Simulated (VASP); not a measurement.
# HfB2: formation energy of interstitial N, part 2 of 6

Wanted: what interstitial N costs in HfB2 and how the lattice relaxes round it. The start is a cell from a database of measured crystal structures.

VASP 6.6.1, plane waves and PAW; the level of theory is named at each step.

So far. Step 2 (The host at zero pressure): The run ended after 5 ionic steps, 0.006 eV below its first step, once forces and stress met EDIFFG = -0.02.

### Step 3. The perfect supercell

Level of this step: SCAN; plane waves and PAW (Hf, B) (VASP).

System of this step: HfB2. The structure is hexagonal, space group P6/mmm (No. 191). Conventional cell: a = 3.121 Å, b = 3.121 Å, c = 3.471 Å, α = 90.00°, β = 90.00°, γ = 120.00°. Nearest to Hf lie 12 B at 2.50 Å. Nearest to B lie 3 B at 1.80 Å and 6 Hf at 2.50 Å. Farther neighbours are not listed.

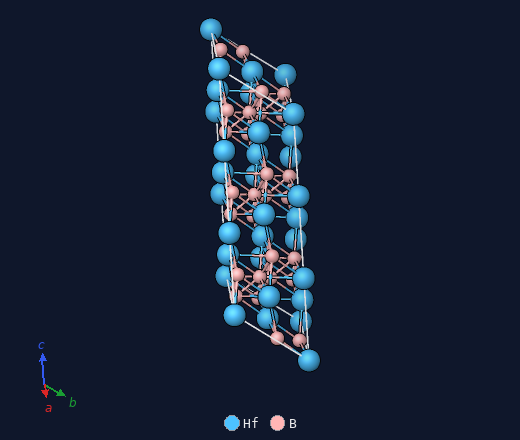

The cell of this step (hafnium blue, boron pink). Some periodic images of atoms are drawn too.

The same cell, mesh and cutoff without the defect give the energy to subtract and, in a gapped host, the band edges to count from, so that most errors cancel.

INCAR reads:

```
SYSTEM = HfB2
PREC = Normal
ENCUT = 400
EDIFF = 1E-05
NELM = 120
ISMEAR = 1
SIGMA = 0.2
LREAL = Auto
ALGO = Normal
METAGGA = SCAN
LASPH = .TRUE.
NBANDS = 88
LORBIT = 11
LWAVE = .FALSE.
LCHARG = .FALSE.
KPAR = 4
```

POSCAR reads:

```
HfB2
1.0
   -4.6810809556      2.7026233499      3.4706352879
    4.6810809556     -2.7026233499      3.4706352879
    4.6810809558      8.1078700497    -10.4119058637
Hf B
12 24
Direct
    0.0000000000      0.0000000000      0.0000000000
    0.5000000000      0.5000000000      0.0000000000
    0.5000000000      0.0000000000      0.1666666667
    0.0000000000      0.5000000000      0.1666666667
    0.0000000000      0.0000000000      0.3333333333
    0.5000000000      0.5000000000      0.3333333333
    0.5000000000      0.0000000000      0.5000000000
    0.0000000000      0.5000000000      0.5000000000
    0.0000000000      0.0000000000      0.6666666667
    0.5000000000      0.5000000000      0.6666666667
    0.5000000000      0.0000000000      0.8333333333
    0.0000000000      0.5000000000      0.8333333333
    0.4166666666      0.5833333333      0.1666666667
    0.9166666666      0.0833333333      0.1666666667
    0.9166666666      0.5833333333      0.3333333333
    0.4166666666      0.0833333334      0.3333333333
    0.4166666666      0.5833333333      0.5000000000
    0.9166666666      0.0833333333      0.5000000000
    0.9166666666      0.5833333333      0.6666666667
    0.4166666666      0.0833333333      0.6666666667
    0.4166666666      0.5833333333      0.8333333333
    0.9166666666      0.0833333333      0.8333333333
    0.9166666666      0.5833333333      0.0000000000
    0.4166666666      0.0833333334      0.0000000000
    0.5833333333      0.4166666666      0.1666666667
    0.0833333333      0.9166666666      0.1666666667
    0.0833333333      0.4166666666      0.3333333333
    0.5833333333      0.9166666666      0.3333333333
    0.5833333333      0.4166666666      0.5000000000
    0.0833333333      0.9166666666      0.5000000000
    0.0833333333      0.4166666666      0.6666666667
    0.5833333333      0.9166666666      0.6666666667
    0.5833333333      0.4166666666      0.8333333333
    0.0833333333      0.9166666666      0.8333333333
    0.0833333333      0.4166666666      0.0000000000
    0.5833333333      0.9166666666      0.0000000000
```

KPOINTS reads:

```
Automatic mesh
0
Gamma
5 5 5
0 0 0
```

Potentials, in the order of the species: Hf and B (PBE family, release 64).

Launch:

```
> mpirun -np 4 vasp_std
```

The program printed:

```text
[banner, memory and clock lines left out]
running    4 mpi-ranks, on    1 nodes
 distrk:  each k-point on    1 cores,    4 groups
 distr:  one band on    1 cores,    1 groups

 POSCAR found type information on POSCAR HfB
 POSCAR found :  2 types and      36 ions
 [... a notice as in an earlier step ...]

 LDA part: xc-table for (None), standard interpolation
 POSCAR, INCAR and KPOINTS ok, starting setup
 FFT: planning ... GRIDC
 FFT: planning ... GRID_SOFT
 FFT: planning ... GRID
 WAVECAR not read
 entering main loop
       N       E                     dE             d eps       ncg     rms          rms(c)
DAV:   1    -0.456046466679E+03   -0.45605E+03   -0.45688E+04  4752   0.102E+03
DAV:   2    -0.974529812748E+03   -0.51848E+03   -0.49661E+03  5872   0.201E+02
DAV:   3    -0.100071633776E+04   -0.26187E+02   -0.25659E+02  6192   0.431E+01
DAV:   4    -0.100116180448E+04   -0.44547E+00   -0.44287E+00  6040   0.582E+00
DAV:   5    -0.100117079459E+04   -0.89901E-02   -0.89758E-02  6008   0.757E-01    0.647E+01
DAV:   6    -0.970647366812E+03    0.30523E+02   -0.62838E+01  5896   0.178E+01    0.369E+01
DAV:   7    -0.970888118256E+03   -0.24075E+00   -0.10204E+01  6176   0.900E+00    0.428E+00
DAV:   8    -0.970779938390E+03    0.10818E+00   -0.48108E-01  5976   0.192E+00    0.144E+00
DAV:   9    -0.970778090772E+03    0.18476E-02   -0.47056E-02  6008   0.819E-01    0.567E-01
DAV:  10    -0.970778577274E+03   -0.48650E-03   -0.23275E-03  5928   0.150E-01    0.760E-02
DAV:  11    -0.970778883306E+03   -0.30603E-03   -0.50858E-04  6112   0.766E-02    0.250E-02
DAV:  12    -0.970778920037E+03   -0.36731E-04   -0.31034E-05  5336   0.211E-02    0.877E-03
DAV:  13    -0.970778919017E+03    0.10197E-05   -0.52993E-06  3576   0.753E-03
   1 F= -.97077892E+03 E0= -.97078218E+03  d E =0.977340E-02
```

Run time: 2.8 min. Hardware: 4 MPI ranks of Intel Xeon 6975P-C (Granite Rapids), shared host; peak memory 2 GiB.

OUTCAR, selected parts (step 3):

```text
  LATTYP: Found a face centered orthorhombic cell.
 ALAT       =     6.9412705758
 B/A-ratio  =     1.5574228495
 C/A-ratio  =     2.6975355043

 Subroutine GETGRP returns: Found  8 space group operations
 (whereof  8 operations were pure point group operations)

The static configuration has the point symmetry D_2h.

 Found     27 irreducible k-points:

   k-points           NKPTS =     27   k-points in BZ     NKDIM =     27   number of bands    NBANDS=     88

   dimension x,y,z NGX =    32 NGY =   32 NGZ =   70
   dimension x,y,z NGXF=    64 NGYF=   64 NGZF=  140

   ENCUT  =  400.0 eV  29.40 Ry    5.42 a.u.  10.48 10.48 22.83*2*pi/ulx,y,z

   NELECT =     120.0000    total number of electrons

 E-fermi :   8.1306

 k-point     1 :       0.0000    0.0000    0.0000
  band No.  band energies     occupation
    ...
     56       5.7567      2.00000
     57       5.7572      2.00000
     58       5.7572      2.00000
     59       6.5973      2.00000
     60       6.5976      2.00000
     61       9.6748     -0.00000
     62       9.6757     -0.00000
     63       9.7163     -0.00000
     64       9.7168     -0.00000
     65       9.8405     -0.00000
    ...

 k-point     2 :       0.2000    0.0000    0.0000
  band No.  band energies     occupation
    ...
     56       6.0748      2.00000
     57       6.1513      2.00000
     58       6.2404      2.00000
     59       6.8103      2.00000
     60       6.8816      2.00000
     61       8.3761     -0.07091
     62       9.0689     -0.00000
     63       9.0760     -0.00000
     64       9.0766     -0.00000
     65       9.5746     -0.00000
    ...

  Total       -0.3571976     -0.3709793     -0.1725514     -0.0119353      0.0000000      0.0000000
  in kB       -1.6292530     -1.6921140     -0.7870430     -0.0544392      0.0000000      0.0000000
  external PRESSURE =      -1.3694700 kB  Pullay stress =       0.0000000 kB

  energy-cutoff  :      400.00
  volume of cell :      351.26
      direct lattice vectors                 reciprocal lattice vectors
    -4.681080956  2.702623350  3.470635288    -0.000000000  0.185005432  0.144065843
     4.681080956 -2.702623350  3.470635288     0.160219404  0.092502716  0.144065843
     4.681080956  8.107870050-10.411905864     0.053406468  0.092502716  0.000000000

 POSITION                                       TOTAL-FORCE (eV/Angst)
 -----------------------------------------------------------------------------------
      0.00000      0.00000      0.00000         0.000000      0.000000      0.000000
      0.00000      0.00000      3.47064         0.000000      0.000000      0.000000
     -1.56036      2.70262     -0.00000         0.000000      0.000000      0.000000
      3.12072      0.00000     -0.00000         0.000000      0.000000      0.000000
      1.56036      2.70262     -3.47064         0.000000      0.000000      0.000000
      1.56036      2.70262      0.00000         0.000000      0.000000      0.000000
      0.00000      5.40525     -3.47064         0.000000      0.000000      0.000000
      4.68108      2.70262     -3.47064         0.000000      0.000000      0.000000
      3.12072      5.40525     -6.94127         0.000000      0.000000      0.000000
      3.12072      5.40525     -3.47064         0.000000      0.000000      0.000000
      1.56036      8.10787     -6.94127         0.000000      0.000000      0.000000
      6.24144      5.40525     -6.94127         0.000000      0.000000      0.000000
      1.56036      0.90087      1.73532        -0.028295      0.016336     -0.000000
     -3.12072      3.60350      1.73532        -0.028295      0.016336     -0.000000
      0.00000      3.60350      1.73532        -0.028295      0.016336      0.000000
      0.00000      3.60350     -1.73532        -0.028295      0.016336     -0.000000
      3.12072      3.60350     -1.73532        -0.028295      0.016336     -0.000000
     -1.56036      6.30612     -1.73532        -0.028295      0.016336      0.000000
      1.56036      6.30612     -1.73532        -0.028295      0.016336     -0.000000
      1.56036      6.30612     -5.20595        -0.028295      0.016336     -0.000000
      4.68108      6.30612     -5.20595        -0.028295      0.016336      0.000000
      0.00000      9.00874     -5.20595        -0.028295      0.016336      0.000000
     -1.56036      0.90087      5.20595        -0.028295      0.016336     -0.000000
     -1.56036      0.90087      1.73532        -0.028295      0.016336     -0.000000
      0.00000      1.80175      1.73532         0.028295     -0.016336     -0.000000
      4.68108     -0.90087      1.73532         0.028295     -0.016336     -0.000000
      3.12072      1.80175     -1.73532         0.028295     -0.016336      0.000000
      3.12072      1.80175      1.73532         0.028295     -0.016336      0.000000
      1.56036      4.50437     -1.73532         0.028295     -0.016336      0.000000
      6.24144      1.80175     -1.73532         0.028295     -0.016336     -0.000000
      4.68108      4.50437     -5.20595         0.028295     -0.016336     -0.000000
      4.68108      4.50437     -1.73532         0.028295     -0.016336     -0.000000
      3.12072      7.20700     -5.20595         0.028295     -0.016336      0.000000
      7.80180      4.50437     -5.20595         0.028295     -0.016336      0.000000
      1.56036     -0.90087      1.73532         0.028295     -0.016336      0.000000
      1.56036     -0.90087      5.20595         0.028295     -0.016336      0.000000
 -----------------------------------------------------------------------------------
    total drift:                               -0.000000      0.000000      0.000001

  FREE ENERGIE OF THE ION-ELECTRON SYSTEM (eV)
  ---------------------------------------------------
  free  energy   TOTEN  =      -970.7789190171 eV

  energy  without entropy=     -970.7886924202  energy(sigma->0) =     -970.78217682

 total charge
# of ion       s       p       d       tot
------------------------------------------
    1        0.323   0.719   2.544   3.586
    2        0.323   0.719   2.544   3.586
    3        0.323   0.719   2.544   3.586
    4        0.323   0.719   2.544   3.586
    5        0.323   0.719   2.544   3.586
    6        0.323   0.719   2.544   3.586
    7        0.323   0.719   2.544   3.586
    8        0.323   0.719   2.544   3.586
    9        0.323   0.719   2.544   3.586
   10        0.323   0.719   2.544   3.586
   11        0.323   0.719   2.544   3.586
   12        0.323   0.719   2.544   3.586
   13        0.678   1.284   0.000   1.962
   14        0.678   1.284   0.000   1.962
   15        0.678   1.284   0.000   1.962
   16        0.678   1.284   0.000   1.962
   17        0.678   1.284   0.000   1.962
   18        0.678   1.284   0.000   1.962
   19        0.678   1.284   0.000   1.962
   20        0.678   1.284   0.000   1.962
   21        0.678   1.284   0.000   1.962
   22        0.678   1.284   0.000   1.962
   23        0.678   1.284   0.000   1.962
   24        0.678   1.284   0.000   1.962
   25        0.678   1.284   0.000   1.962
   26        0.678   1.284   0.000   1.962
   27        0.678   1.284   0.000   1.962
   28        0.678   1.284   0.000   1.962
   29        0.678   1.284   0.000   1.962
   30        0.678   1.284   0.000   1.962
   31        0.678   1.284   0.000   1.962
   32        0.678   1.284   0.000   1.962
   33        0.678   1.284   0.000   1.962
   34        0.678   1.284   0.000   1.962
   35        0.678   1.284   0.000   1.962
   36        0.678   1.284   0.000   1.962
--------------------------------------------------
tot         20.142  39.454  30.522  90.118

[... 7 further parts left out ...]
```

Numbers from this step:

| Item | Value |
| --- | --- |
| electronic cycles | 13 |
| electrons | 120 |
| free energy (TOTEN) | -970.7789 eV |
| energy at zero smearing | -970.7822 eV |
| Fermi energy | 8.131 eV |

The host is treated as a metal, as its relaxation found a gap under 0.3 eV or none, and only the neutral defect is run.

[end of part 2 of 6]

[Lines on the potential files, build, host, timing and source positions are cut from VASP's logs without a mark.]

[Logs are printed without paths, hosts, clocks, repeated set-up lines and the standing remarks that a program may print on its own settings, such as how far it seeks lower states.]

[Hosts, paths, dates, database ids (printed as entryN), source tags and the programs' standing remarks are cut or masked in the printed files.]

[Runs that stopped without an error message from VASP are left out.]

[In band tables of VASP the shares of atoms and orbitals are scaled to a sum of 1 inside the atoms' spheres.]
